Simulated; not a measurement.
**C₅H₈O₃Zr: a spread of methods and bases**

Aim: run C₅H₈O₃Zr under a spread of inputs, and see what each costs and gives.

Program: an electronic-structure code, Gaussian basis. Level of theory: the settings change from run to run. These are calculated values, not measurements.

### 1 The geometry

The geometry comes from an earlier relaxation with PBE0-D4 in a triple-zeta def2 set; it is a stationary point, not always the lowest conformer. Zr takes a core potential in def2 sets; no spin-orbit term is included.

SMILES `[OH][Zr]1234([OH])([OH])[C@H]5[C@@H]1[C@@H]2[C@@H]3[C@H]54`, 17 atoms, charge 0, spin multiplicity 1.

Atoms are counted from 1 here; the program's logs count them from 0.

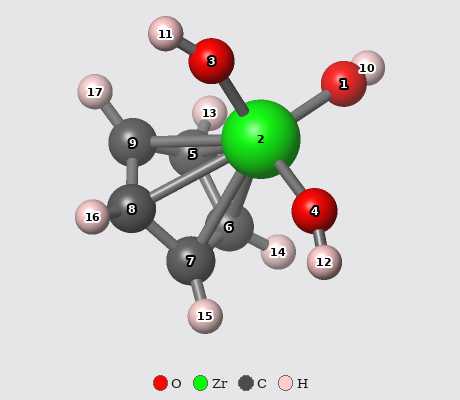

The structure; oxygen red, zirconium green, carbon dark grey, hydrogen pink; atoms are numbered from 1 in the order of the file.

Geometry (Å):

```xyz
17
charge 0, multiplicity 1
O     1.7418    1.0223   -1.5590
Zr    0.6838   -0.3758   -0.7173
O     1.9697   -1.6193    0.0464
O    -0.1616   -1.3370   -2.1797
C    -0.0890    1.3982    0.9297
C    -1.1397    1.2331   -0.0006
C    -1.6745   -0.0596    0.1737
C    -0.9470   -0.6995    1.1973
C     0.0302    0.2063    1.6682
H     1.9690    1.9429   -1.6456
H     2.3124   -2.0857    0.8025
H    -0.9307   -1.6749   -2.6274
H     0.5296    2.2766    1.0385
H    -1.4673    1.9646   -0.7251
H    -2.4822   -0.4935   -0.3962
H    -1.1007   -1.7085    1.5514
H     0.7561    0.0099    2.4432
```

### 2 B3LYP/def2-TZVPD

Set apart from the defaults: atoms shaken by 0.08 Å, finite nuclei.

Contents of in.yaml:

```yaml
crystal:
  periodic: [false, false, false]
  atoms:
    - {symbol: O, position_ang: [1.712012, 0.931822, -1.627288]}
    - {symbol: Zr, position_ang: [0.607925, -0.423143, -0.700663]}
    - {symbol: O, position_ang: [1.935036, -1.670738, 0.019563]}
    - {symbol: O, position_ang: [-0.246341, -1.350834, -2.211644]}
    - {symbol: C, position_ang: [-0.104564, 1.352064, 0.939623]}
    - {symbol: C, position_ang: [-1.121817, 1.128640, -0.034471]}
    - {symbol: C, position_ang: [-1.671212, -0.019461, 0.195642]}
    - {symbol: C, position_ang: [-0.921082, -0.596659, 1.157661]}
    - {symbol: C, position_ang: [0.076985, 0.156142, 1.698664]}
    - {symbol: H, position_ang: [2.093861, 1.858187, -1.655393]}
    - {symbol: H, position_ang: [2.357104, -2.121214, 0.603600]}
    - {symbol: H, position_ang: [-1.055812, -1.696325, -2.657424]}
    - {symbol: H, position_ang: [0.565311, 2.330230, 0.868037]}
    - {symbol: H, position_ang: [-1.447881, 1.901582, -0.827644]}
    - {symbol: H, position_ang: [-2.559060, -0.351283, -0.401894]}
    - {symbol: H, position_ang: [-1.038115, -1.792401, 1.561085]}
    - {symbol: H, position_ang: [0.645989, 0.060120, 2.420429]}
basis:
  gaussian: {orbitals: def2-TZVPD, nuclear_model: gaussian}
hamiltonian: {xc: {name: B3LYP}}
```

Command:

```console
> dft run in.yaml --threads 4 --pin off --events-out ev --progress --plain --max-ram 41984MiB --backend cuda --devices 0, --max-vram 37GiB
```

The log of the run:

```text
Functional definition: B3LYP
  name "B3LYP"
  cite "Stephens, Devlin, Chabalowski & Frisch, J. Phys. Chem. 98, 11623 (1994) doi:10.1021/j100096a001"
  cite "Becke, Phys. Rev. A 38, 3098 (1988) doi:10.1103/PhysRevA.38.3098"
  cite "Lee, Yang & Parr, Phys. Rev. B 37, 785 (1988) doi:10.1103/PhysRevB.37.785"
  cite "Vosko, Wilk & Nusair, Can. J. Phys. 58, 1200 (1980) doi:10.1139/p80-159"
  parameter a0 = 0.2
  parameter ax = 0.72
  parameter ac = 0.81
  exchange = (1 - a0 - ax)*slater_x + ax*b88_x + a0*exact_x
  correlation = (1 - ac)*vwn_rpa_c + ac*lyp_c
2185 factors; their error is unknown
mean field evaluation 1: about -12712.4841 eV, gradient 1.3e2 eV
mean field evaluation 2: about -12604.4586 eV, gradient 2.6e2 eV
mean field evaluation 4: about -12744.3271 eV, gradient 2.2e1 eV
mean field evaluation 8: about -12745.4191 eV, gradient 2.2e-1 eV
mean field evaluation 16: about -12745.4240 eV, gradient 1.7e-3 eV
mean field -12745.42404125 eV, -468.3856943571 hartree, gradient 2.0e-5 eV, S^2 0.000000; 0 other end points of the search recorded, 0 dependent functions left out
reference -12745.42442066 eV, -468.3857083001 hartree; 37, 37 occupied and 380, 380 virtual orbitals, 2185 factors
Total energy: -12745.42442066 eV, -468.3857083001 hartree
```

Wall time 2.8 s (1 × H100 (card shared with other runs) with 4 threads, shared host).

### 3 B3LYP/def2-SVP

Options: atoms shaken by 0.15 Å, density fitting with def2-universal-jkfit.

Contents of in.yaml:

```yaml
crystal:
  periodic: [false, false, false]
  atoms:
    - {symbol: O, position_ang: [1.751995, 1.106218, -1.558733]}
    - {symbol: Zr, position_ang: [0.675443, -0.345940, -0.946077]}
    - {symbol: O, position_ang: [2.232020, -1.758667, -0.067499]}
    - {symbol: O, position_ang: [-0.454585, -1.514410, -2.299070]}
    - {symbol: C, position_ang: [-0.043764, 1.359389, 0.757705]}
    - {symbol: C, position_ang: [-1.230070, 1.041799, 0.036666]}
    - {symbol: C, position_ang: [-1.488597, 0.164437, 0.193604]}
    - {symbol: C, position_ang: [-1.131928, -0.708618, 1.159063]}
    - {symbol: C, position_ang: [0.039734, 0.138117, 1.916474]}
    - {symbol: H, position_ang: [1.909230, 1.920049, -1.543288]}
    - {symbol: H, position_ang: [2.004284, -1.914218, 0.726623]}
    - {symbol: H, position_ang: [-0.683626, -1.482391, -2.766603]}
    - {symbol: H, position_ang: [0.546058, 2.210239, 1.130505]}
    - {symbol: H, position_ang: [-1.573987, 2.159219, -0.743823]}
    - {symbol: H, position_ang: [-2.629244, -0.403791, -0.487312]}
    - {symbol: H, position_ang: [-1.218592, -1.937116, 1.729856]}
    - {symbol: H, position_ang: [1.027777, 0.043880, 2.188342]}
basis:
  gaussian: {orbitals: def2-SVP, fitting: {mean_field: def2-universal-jkfit}}
hamiltonian: {xc: {name: B3LYP}}
output: {forces: true}
```

Command:

```console
> dft run in.yaml --threads 4 --pin off --events-out ev --progress --plain --max-ram 41984MiB --backend cpu
```

The log of the run, cut to the lines that bear on the results:

```text
Functional definition: B3LYP
  name "B3LYP"
  cite "Stephens, Devlin, Chabalowski & Frisch, J. Phys. Chem. 98, 11623 (1994) doi:10.1021/j100096a001"
  cite "Becke, Phys. Rev. A 38, 3098 (1988) doi:10.1103/PhysRevA.38.3098"
  cite "Lee, Yang & Parr, Phys. Rev. B 37, 785 (1988) doi:10.1103/PhysRevB.37.785"
  cite "Vosko, Wilk & Nusair, Can. J. Phys. 58, 1200 (1980) doi:10.1139/p80-159"
[...]
1005 factors; integrals over basis functions are off by at most 3.1e-1 eV
[...]
mean field -12694.02642614 eV, -466.4968668406 hartree, gradient 3.8e-5 eV, S^2 0.000000; 0 other end points of the search recorded, 0 dependent functions left out
[...]
reference -12694.02681954 eV, -466.4968812977 hartree; 37, 37 occupied and 146, 146 virtual orbitals, 1005 factors
Total energy: -12694.02681954 eV, -466.4968812977 hartree
[...]
Atom 7 at    -1.131928    -0.708618     1.159063 Å, force     6.726602    -4.666916     8.024397 eV/Å
Atom 8 at     0.039734     0.138117     1.916474 Å, force    -5.516493     1.897189    -9.007496 eV/Å
Atom 9 at     1.909230     1.920049    -1.543288 Å, force     2.350838    11.300216     0.181218 eV/Å
Atom 10 at     2.004284    -1.914218     0.726623 Å, force    -2.614270    -2.163704     9.812263 eV/Å
Atom 11 at    -0.683626    -1.482391    -2.766603 Å, force   -64.962128     8.713171  -132.398675 eV/Å
Atom 12 at     0.546058     2.210239     1.130505 Å, force    -0.571778     0.527883    -1.053793 eV/Å
Atom 13 at    -1.573987     2.159219    -0.743823 Å, force     0.560151    -3.588286     1.939308 eV/Å
Atom 14 at    -2.629244    -0.403791    -0.487312 Å, force     2.788975     1.323032     1.557862 eV/Å
Atom 15 at    -1.218592    -1.937116     1.729856 Å, force    -0.646611     4.033046    -2.815345 eV/Å
Atom 16 at     1.027777     0.043880     2.188342 Å, force     2.316004    -1.059135     2.002923 eV/Å
Dipole moment:    -0.380329     0.748329     0.112059 e Å
```

Run time: 6.6 s. Hardware: 4 threads, shared host.

Largest force 149.532 eV/Å, dipole 4.07 D.

### 4 wB97X/def2-TZVP

Contents of in.yaml:

```yaml
crystal:
  periodic: [false, false, false]
  atoms:
    - {symbol: O, position_ang: [1.741806, 1.022289, -1.558970]}
    - {symbol: Zr, position_ang: [0.683833, -0.375840, -0.717291]}
    - {symbol: O, position_ang: [1.969704, -1.619314, 0.046370]}
    - {symbol: O, position_ang: [-0.161556, -1.336996, -2.179651]}
    - {symbol: C, position_ang: [-0.088990, 1.398178, 0.929670]}
    - {symbol: C, position_ang: [-1.139703, 1.233095, -0.000650]}
    - {symbol: C, position_ang: [-1.674545, -0.059578, 0.173671]}
    - {symbol: C, position_ang: [-0.946997, -0.699482, 1.197335]}
    - {symbol: C, position_ang: [0.030181, 0.206297, 1.668188]}
    - {symbol: H, position_ang: [1.969040, 1.942893, -1.645606]}
    - {symbol: H, position_ang: [2.312382, -2.085726, 0.802500]}
    - {symbol: H, position_ang: [-0.930683, -1.674879, -2.627408]}
    - {symbol: H, position_ang: [0.529638, 2.276567, 1.038540]}
    - {symbol: H, position_ang: [-1.467319, 1.964597, -0.725093]}
    - {symbol: H, position_ang: [-2.482248, -0.493495, -0.396247]}
    - {symbol: H, position_ang: [-1.100659, -1.708543, 1.551440]}
    - {symbol: H, position_ang: [0.756117, 0.009938, 2.443212]}
basis:
  gaussian: {orbitals: def2-TZVP}
hamiltonian: {xc: {name: wB97X}}
```

Command:

```console
> dft run in.yaml --threads 4 --pin off --events-out ev --progress --plain --max-ram 41984MiB --backend cuda --devices 0, --max-vram 37GiB
```

The log of the run, cut to the lines that bear on the results:

```text
Functional definition: wB97X
  name "wB97X"
  cite "Chai & Head-Gordon, J. Chem. Phys. 128, 084106 (2008) doi:10.1063/1.2834918"
  cite "Becke, J. Chem. Phys. 107, 8554 (1997) doi:10.1063/1.475007"
[...]
  # The coefficients of nought are those of the uniform gas.
[...]
      + exact_x_lr(omega)
[...]
      + integral(e_c_pw_opposite_spin*poly(b97_u_opposite, 1, cos1, cos2, cos3, cos4))
2057 factors; their error is unknown
536 factors; integrals over basis functions are off by at most 6.5e-6 eV
[...]
mean field -12744.58490854 eV, -468.3548567991 hartree, gradient 4.3e-5 eV, S^2 0.000000; 0 other end points of the search recorded, 0 dependent functions left out
reference -12744.58484445 eV, -468.3548544437 hartree; 37, 37 occupied and 299, 299 virtual orbitals, 2057 factors
Total energy: -12744.58484445 eV, -468.3548544437 hartree
```

Wall time 3.7 s (1 × H100 (card shared with other runs) with 4 threads, shared host); peak host memory 0.99 GiB.

### 5 PBE-QIDH/ANO-RCC-VTZP

Options: relativity set to none.

Changes to in.yaml since step 4:

```diff
@@ -21,3 +21,3 @@
 basis:
-  gaussian: {orbitals: def2-TZVP}
-hamiltonian: {xc: {name: wB97X}}
+  gaussian: {orbitals: ANO-RCC-VTZP}
+hamiltonian: {xc: {name: PBE-QIDH}, pseudopotentials: {relativity: none}}
```

The command is unchanged.

The log of the run, cut to the lines that bear on the results:

```text
Functional definition: PBE-QIDH
  name "PBE-QIDH"
  cite "Brémond, Sancho-García, Pérez-Jiménez & Adamo, J. Chem. Phys. 141, 031101 (2014) doi:10.1063/1.4890314"
  cite "Perdew, Burke & Ernzerhof, Phys. Rev. Lett. 77, 3865 (1996) doi:10.1103/PhysRevLett.77.3865"
[...]
2569 factors; integrals over basis functions are off by at most 1.1e-3 eV
[...]
mean field -106507.97829715 eV, -3914.0960087196 hartree, gradient 2.8e-6 eV, S^2 0.000000; 0 other end points of the search recorded, 0 dependent functions left out
22 core orbitals not correlated: weight in the atoms' cores, before any rotation towards them, 0.999 or more for the frozen orbitals, at most 0.000 for the correlated occupied ones
reference -106507.97834237 eV, -3914.0960103813 hartree; 29, 29 occupied and 369, 369 virtual orbitals, 2569 factors
second order -60.47936261 eV of doubles, -0.00000000 eV of singles
WARN: the results are in doubt because the basis set is contracted for relativity, which is off
Total energy: -106528.13812990 eV, -3914.8368689085 hartree
In doubt: the basis set is contracted for relativity, which is off
```

It took 14 s on 1 × H100 (card shared with other runs) with 4 threads, shared host; peak host memory 2.8 GiB.

### 6 wB97M-V/def2-SVP

Options: atoms shaken by 0.15 Å, a grid of angular degree 47, finite nuclei.

Contents of in.yaml:

```yaml
crystal:
  periodic: [false, false, false]
  atoms:
    - {symbol: O, position_ang: [1.761264, 1.025358, -1.711706]}
    - {symbol: Zr, position_ang: [0.967700, -0.610849, -0.913762]}
    - {symbol: O, position_ang: [1.830434, -1.543438, 0.038829]}
    - {symbol: O, position_ang: [-0.092750, -1.377027, -2.184695]}
    - {symbol: C, position_ang: [0.052771, 1.434244, 0.981138]}
    - {symbol: C, position_ang: [-1.162196, 1.205339, 0.023131]}
    - {symbol: C, position_ang: [-1.799234, 0.117128, 0.210056]}
    - {symbol: C, position_ang: [-0.800675, -0.549475, 1.195233]}
    - {symbol: C, position_ang: [0.053178, 0.126238, 1.674897]}
    - {symbol: H, position_ang: [1.923876, 1.897517, -1.677940]}
    - {symbol: H, position_ang: [2.073731, -1.825693, 0.865758]}
    - {symbol: H, position_ang: [-0.982898, -1.765288, -2.387865]}
    - {symbol: H, position_ang: [0.530568, 2.310108, 0.862493]}
    - {symbol: H, position_ang: [-1.342267, 1.806220, -0.911221]}
    - {symbol: H, position_ang: [-2.309697, -0.215347, -0.346610]}
    - {symbol: H, position_ang: [-0.983418, -1.718844, 1.621728]}
    - {symbol: H, position_ang: [0.710963, 0.169489, 2.565604]}
basis:
  gaussian: {orbitals: def2-SVP, final_grid: {core_spheres: 20, valence_spheres: 16, degree: 47}, nuclear_model: gaussian}
hamiltonian: {xc: {name: wB97M-V}}
output: {forces: true}
```

Command:

```console
> dft run in.yaml --threads 4 --pin off --events-out ev --progress --plain --max-ram 41984MiB --backend cpu
```

The log of the run, cut to the lines that bear on the results:

```text
Functional definition: wB97M-V
  name "wB97M-V"
  cite "Mardirossian & Head-Gordon, J. Chem. Phys. 144, 214110 (2016) doi:10.1063/1.4952647"
  cite "Becke, J. Chem. Phys. 107, 8554 (1997) doi:10.1063/1.475007"
  cite "Vydrov & Van Voorhis, J. Chem. Phys. 133, 244103 (2010) doi:10.1063/1.3521275"
  # Of w^i u^j: cxij and so on, Table III.
[...]
  gx(w, u) = 1 - cx + cx01*u + cx10*w
  gss(w, u) = css00 + css04*u^4 + css10*w + css20*w^2 + css43*w^4*u^3
  gos(w, u) = cos00 + cos10*w + (cos20 + cos21*u)*w^2 + (cos60 + cos61*u)*w^6
[...]
      + integral(e_c_pw_mod_opposite_spin*gos(b97_w_opposite, b97_u_opposite)) + vv10(b, c)
1855 factors; integrals over basis functions are off by at most 1.5e-3 eV
464 factors; integrals over basis functions are off by at most 5.3e-6 eV
[...]
Atom 7 at    -0.800675    -0.549475     1.195233 Å, force   -14.262271   -14.906826    -5.128429 eV/Å
Atom 8 at     0.053178     0.126238     1.674897 Å, force    12.217572    13.139253     5.453702 eV/Å
Atom 9 at     1.923876     1.897517    -1.677940 Å, force     1.042055     4.794631     0.187792 eV/Å
Atom 10 at     2.073731    -1.825693     0.865758 Å, force     1.423888    -1.574518     3.318150 eV/Å
Atom 11 at    -0.982898    -1.765288    -2.387865 Å, force     1.553478     0.441080     0.034362 eV/Å
Atom 12 at     0.530568     2.310108     0.862493 Å, force     2.444536     3.137575     0.536829 eV/Å
Atom 13 at    -1.342267     1.806220    -0.911221 Å, force     0.008723     0.228156     1.123682 eV/Å
Atom 14 at    -2.309697    -0.215347    -0.346610 Å, force   -13.703181    -9.096748   -13.642360 eV/Å
Atom 15 at    -0.983418    -1.718844     1.621728 Å, force     0.137392     3.109253    -1.053038 eV/Å
Atom 16 at     0.710963     0.169489     2.565604 Å, force    -0.265271    -1.269319    -0.394065 eV/Å
Dipole moment:     0.413135    -0.632464     0.056766 e Å
```

Wall time 18 s (4 threads, shared host).

Largest force 21.602 eV/Å, dipole 3.64 D.

### 7 BHLYP/cc-pVTZ-DK

Set apart from the defaults: charge -1, multiplicity 2, a point charge of 0.50 e beside it, D3(BJ) with three-body dispersion.

Contents of in.yaml:

```yaml
crystal:
  periodic: [false, false, false]
  atoms:
    - {symbol: O, position_ang: [1.741806, 1.022289, -1.558970]}
    - {symbol: Zr, position_ang: [0.683833, -0.375840, -0.717291]}
    - {symbol: O, position_ang: [1.969704, -1.619314, 0.046370]}
    - {symbol: O, position_ang: [-0.161556, -1.336996, -2.179651]}
    - {symbol: C, position_ang: [-0.088990, 1.398178, 0.929670]}
    - {symbol: C, position_ang: [-1.139703, 1.233095, -0.000650]}
    - {symbol: C, position_ang: [-1.674545, -0.059578, 0.173671]}
    - {symbol: C, position_ang: [-0.946997, -0.699482, 1.197335]}
    - {symbol: C, position_ang: [0.030181, 0.206297, 1.668188]}
    - {symbol: H, position_ang: [1.969040, 1.942893, -1.645606]}
    - {symbol: H, position_ang: [2.312382, -2.085726, 0.802500]}
    - {symbol: H, position_ang: [-0.930683, -1.674879, -2.627408]}
    - {symbol: H, position_ang: [0.529638, 2.276567, 1.038540]}
    - {symbol: H, position_ang: [-1.467319, 1.964597, -0.725093]}
    - {symbol: H, position_ang: [-2.482248, -0.493495, -0.396247]}
    - {symbol: H, position_ang: [-1.100659, -1.708543, 1.551440]}
    - {symbol: H, position_ang: [0.756117, 0.009938, 2.443212]}
basis:
  gaussian: {orbitals: cc-pVTZ-DK, point_charges: [{charge: 0.50, position_ang: [5.145, -0.707, -0.679]}]}
total_charge: -1
magnetization: {spin_polarized: true, initial_magnetization: 1}
hamiltonian: {xc: {name: BHLYP}, dispersion: d3bjatm}
```

Command:

```console
> dft run in.yaml --threads 4 --pin off --events-out ev --progress --plain --max-ram 41984MiB --backend cuda --devices 0, --max-vram 37GiB
```

The log of the run:

```text
Functional definition: BHLYP
  name "BHLYP"
  cite "Becke, J. Chem. Phys. 98, 1372 (1993) doi:10.1063/1.464304"
  cite "Becke, Phys. Rev. A 38, 3098 (1988) doi:10.1103/PhysRevA.38.3098"
  cite "Lee, Yang & Parr, Phys. Rev. B 37, 785 (1988) doi:10.1103/PhysRevB.37.785"
  parameter a = 0.5
  exchange = (1 - a)*b88_x + a*exact_x
  correlation = lyp_c
2770 factors; their error is unknown
mean field evaluation 1: about -109370.7012 eV, gradient 5.9e1 eV
mean field evaluation 2: about -109359.2642 eV, gradient 8.4e1 eV
mean field evaluation 4: about -109383.4285 eV, gradient 3.4e0 eV
mean field evaluation 8: about -109383.4886 eV, gradient 1.1e-1 eV
mean field evaluation 16: about -109384.0052 eV, gradient 1.5e-3 eV
mean field -109384.00517992 eV, -4019.7880472204 hartree, gradient 1.9e-5 eV, S^2 0.750112; 2 other end points of the search recorded, 0 dependent functions left out
reference -109384.00542003 eV, -4019.7880560442 hartree; 52, 51 occupied and 377, 378 virtual orbitals, 2770 factors
Total energy: -109384.74343646 eV, -4019.8151776480 hartree
Relativity: scalar
```

Wall time 9 s (1 × H100 (card shared with other runs) with 4 threads, shared host); peak host memory 1.1 GiB.

⟨S²⟩ 0.750.

### 8 wB97X-V/def2-TZVPD

Set apart from the defaults: charge -1, multiplicity 2, atoms shaken by 0.08 Å, density fitting with def2-universal-jkfit, a grid of angular degree 47.

Contents of in.yaml:

```yaml
crystal:
  periodic: [false, false, false]
  atoms:
    - {symbol: O, position_ang: [1.788698, 1.052404, -1.602437]}
    - {symbol: Zr, position_ang: [0.634356, -0.421221, -0.682265]}
    - {symbol: O, position_ang: [1.906694, -1.567153, 0.136089]}
    - {symbol: O, position_ang: [-0.127450, -1.247701, -2.170028]}
    - {symbol: C, position_ang: [-0.143993, 1.366594, 0.945142]}
    - {symbol: C, position_ang: [-1.110667, 1.354927, -0.068186]}
    - {symbol: C, position_ang: [-1.788741, -0.061562, 0.168078]}
    - {symbol: C, position_ang: [-1.020310, -0.756991, 1.332229]}
    - {symbol: C, position_ang: [-0.031610, 0.235484, 1.532664]}
    - {symbol: H, position_ang: [1.994174, 2.046761, -1.816503]}
    - {symbol: H, position_ang: [2.339190, -2.115891, 0.803056]}
    - {symbol: H, position_ang: [-0.920073, -1.819501, -2.656904]}
    - {symbol: H, position_ang: [0.542767, 2.217116, 1.050704]}
    - {symbol: H, position_ang: [-1.535962, 2.013877, -0.670407]}
    - {symbol: H, position_ang: [-2.377988, -0.497022, -0.293420]}
    - {symbol: H, position_ang: [-1.095921, -1.647236, 1.591933]}
    - {symbol: H, position_ang: [0.729781, 0.094849, 2.490135]}
basis:
  gaussian: {orbitals: def2-TZVPD, fitting: {mean_field: def2-universal-jkfit}, final_grid: {core_spheres: 20, valence_spheres: 16, degree: 47}}
total_charge: -1
magnetization: {spin_polarized: true, initial_magnetization: 1}
hamiltonian: {xc: {name: wB97X-V}}
output: {forces: true}
```

Launched as before.

The log of the run, cut to the lines that bear on the results:

```text
Functional definition: wB97X-V
  name "wB97X-V"
  cite "Mardirossian & Head-Gordon, Phys. Chem. Chem. Phys. 16, 9904 (2014) doi:10.1039/C3CP54374A"
  cite "Becke, J. Chem. Phys. 107, 8554 (1997) doi:10.1063/1.475007"
  cite "Vydrov & Van Voorhis, J. Chem. Phys. 133, 244103 (2010) doi:10.1063/1.3521275"
[...]
      + integral(e_c_pw_opposite_spin*poly(b97_u_opposite, cos0, cos1)) + vv10(b, c)
1005 factors; integrals over basis functions are off by at most 9.2e-1 eV
1005 factors; integrals over basis functions are off by at most 1.2e-5 eV
[...]
mean field -12737.57217044 eV, -468.0971434271 hartree, gradient 1.4e-5 eV, S^2 0.750421; 6 other end points of the search recorded, 0 dependent functions left out
[...]
reference -12737.57217344 eV, -468.0971435373 hartree; 38, 37 occupied and 379, 380 virtual orbitals, 1005 factors
Total energy: -12737.57217344 eV, -468.0971435373 hartree
[...]
Atom 7 at    -1.020310    -0.756991     1.332229 Å, force    -0.942485    11.680191    -7.637102 eV/Å
Atom 8 at    -0.031610     0.235484     1.532664 Å, force     3.100459    -6.464208     9.468388 eV/Å
Atom 9 at     1.994174     2.046761    -1.816503 Å, force    -0.883874    -3.430754     0.849469 eV/Å
Atom 10 at     2.339190    -2.115891     0.803056 Å, force    -0.359249     0.373204    -0.526240 eV/Å
Atom 11 at    -0.920073    -1.819501    -2.656904 Å, force     2.255982     1.613898     1.476197 eV/Å
Atom 12 at     0.542767     2.217116     1.050704 Å, force    -0.203004    -0.417356     0.220686 eV/Å
Atom 13 at    -1.535962     2.013877    -0.670407 Å, force    -1.282924     3.098682    -2.726488 eV/Å
Atom 14 at    -2.377988    -0.497022    -0.293420 Å, force   -10.513308    -6.974835    -8.263251 eV/Å
Atom 15 at    -1.095921    -1.647236     1.591933 Å, force    -0.625015    -8.041634     2.557200 eV/Å
Atom 16 at     0.729781     0.094849     2.490135 Å, force    -1.671752     0.386179    -2.724050 eV/Å
Dipole moment:     0.926000     1.550895     1.831559 e Å
```

It took 46 s on 1 × H100 (card shared with other runs) with 4 threads, shared host; peak host memory 1.1 GiB.

Largest force 18.532 eV/Å, ⟨S²⟩ 0.750.

(Continued in part 2 of 2.)

Hardware used for the timed runs behind this: 4 threads (processor not recorded), plus one NVIDIA H100 GPU for 5 of the runs. Some GPUs were shared with other jobs. The program was a development build.
